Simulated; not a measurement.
# BS2−: a relaxation

Where does the structure go when it is relaxed from here with these settings?

Method: BLYP-D4/def2-TZVP; program: unnamed code, Gaussian basis.

### 1 The system as given

The start, displaced at random: SMILES `S=B[S-]`, 3 atoms, charge -1, spin multiplicity 1.

Atoms are counted from 1 here; the program's logs count them from 0.

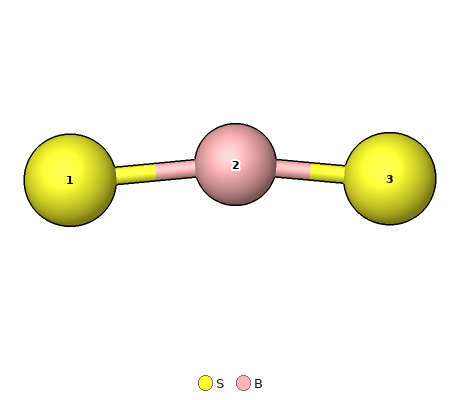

As it starts; sulfur yellow, boron pink; atoms are numbered from 1 in the order of the file.

Geometry (Å):

```
S    -1.21134    1.00779   -0.52465
B     0.13217    0.00393   -0.03243
S     1.17575   -1.09174    0.57579
```

### 2 The relaxation

File run/in.yaml:

```yaml
crystal:
  periodic: [false, false, false]
  atoms:
    - {symbol: S, position_ang: [-1.211338, 1.007794, -0.524649]}
    - {symbol: B, position_ang: [0.132168, 0.003929, -0.032426]}
    - {symbol: S, position_ang: [1.175752, -1.091739, 0.575794]}
basis:
  gaussian: {orbitals: def2-TZVP}
total_charge: -1
hamiltonian: {xc: {name: BLYP}, dispersion: d4}
relax: {f_tol: 0.2, max_steps: 5, max_displacement: 0.05}
```

Launch:

```console
dft run in.yaml --threads 2 --pin off --events-out ev --progress --plain --max-ram 3481MiB
```

The log of the run:

```text
Functional definition: BLYP
  name "BLYP"
  cite "Becke, Phys. Rev. A 38, 3098 (1988) doi:10.1103/PhysRevA.38.3098"
  cite "Lee, Yang & Parr, Phys. Rev. B 37, 785 (1988) doi:10.1103/PhysRevB.37.785"
  parameter beta = 0.0042
  parameter a = 0.04918
  parameter b = 0.132
  parameter c = 0.2533
  parameter d = 0.349
  exchange = b88_x(beta = beta)
  correlation = lyp_c(a = a, b = b, c = c, d = d)
691 factors; their error is unknown
mean field evaluation 1: about -22350.7091 eV, gradient 1.5e1 eV
mean field evaluation 2: about -22348.4148 eV, gradient 3.0e1 eV
mean field evaluation 4: about -22351.3570 eV, gradient 1.6e0 eV
mean field evaluation 8: about -22351.3563 eV, gradient 4.6e-2 eV
mean field evaluation 16: about -22351.3563 eV, gradient 1.5e-5 eV
mean field -22351.35633172 eV, -821.3971948971 hartree, gradient 1.5e-5 eV, S^2 0.000000; 0 other end points of the search recorded, 0 dependent functions left out
the calculation of the forces begins
reference -22351.35659232 eV, -821.3972044741 hartree; 19, 19 occupied and 86, 86 virtual orbitals, 691 factors
relax step   1: F+E_penalty+E_count = -22351.56195632 eV  Δ(F+E_penalty+E_count) = +0.000e0 eV  max|allowed force component| = 2.793e0 eV/Å  Δτ_max = 0.0000 Å  (27 SCF iters, accepted)
these checks for a lower state are left out or cut short: starts, cluster_reference, orbital_swaps, neighbouring_geometries, increment
691 factors; their error is unknown
mean field -22351.45371042 eV, -821.4007734984 hartree, gradient 4.9e-6 eV, S^2 0.000000; 0 other end points of the search recorded, 0 dependent functions left out
the calculation of the forces begins
reference -22351.45396958 eV, -821.4007830224 hartree; 19, 19 occupied and 86, 86 virtual orbitals, 691 factors
relax step   2: F+E_penalty+E_count = -22351.65905161 eV  Δ(F+E_penalty+E_count) = -9.710e-2 eV  max|allowed force component| = 1.605e0 eV/Å  Δτ_max = 0.0396 Å  (30 SCF iters, accepted)
these checks for a lower state are left out or cut short: starts, cluster_reference, orbital_swaps, neighbouring_geometries, increment
691 factors; their error is unknown
mean field evaluation 32: about -22351.5027 eV, gradient 7.4e-6 eV
mean field -22351.50270012 eV, -821.4025738368 hartree, gradient 7.4e-6 eV, S^2 0.000000; 0 other end points of the search recorded, 0 dependent functions left out
the calculation of the forces begins
reference -22351.50295741 eV, -821.4025832921 hartree; 19, 19 occupied and 86, 86 virtual orbitals, 691 factors
relax step   3: F+E_penalty+E_count = -22351.70819063 eV  Δ(F+E_penalty+E_count) = -4.914e-2 eV  max|allowed force component| = 1.339e-1 eV/Å  Δτ_max = 0.0489 Å  (30 SCF iters, accepted)
691 factors; their error is unknown
mean field -22351.50270012 eV, -821.4025738368 hartree, gradient 7.2e-6 eV, S^2 0.000000; 1 other end points of the search recorded, 0 dependent functions left out
the calculation of the forces begins
reference -22351.50295741 eV, -821.4025832921 hartree; 19, 19 occupied and 86, 86 virtual orbitals, 691 factors
Total energy: -22351.70844792 eV, -821.4101349290 hartree
Atom 0 at    -1.171187     1.017478    -0.538314 Å, force    -0.009167     0.095350    -0.066639 eV/Å
Atom 1 at     0.049537    -0.013790    -0.005883 Å, force    -0.124720    -0.064286     0.066906 eV/Å
Atom 2 at     1.218232    -1.083704     0.562917 Å, force     0.133887    -0.031064    -0.000267 eV/Å
Dipole moment:    -0.000269    -0.001396     0.001044 e Å
```

It took 10 s on 2 threads of Intel Xeon at 2.50GHz, shared host; peak memory 0.16 GiB.

Along the way:

```csv
step,energy from step 1 (eV),largest force component (eV/Å)
1,0.0000,2.7932
2,-0.0971,1.6049
3,-0.1462,0.1339
```

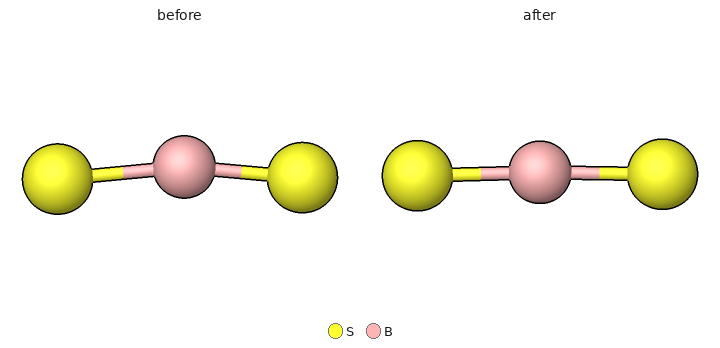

The geometry before (left) and after (right).

Distances of close pairs at the start and the end, largest changes first:

```csv
bond,before (Å),after (Å),change (Å)
S1–B2,1.748,1.684,-0.063
B2–S3,1.631,1.683,+0.053
```

### 3 Outcome

```
           quantity         value
              steps             3
      energy change  -14.1 kJ/mol
 last largest force   0.1339 eV/Å
RMSD from the start       0.063 Å
```

What this shows: It converged in 3 steps at a force tolerance of 0.2 eV/Å. So loose a tolerance leaves the structure only roughly relaxed.
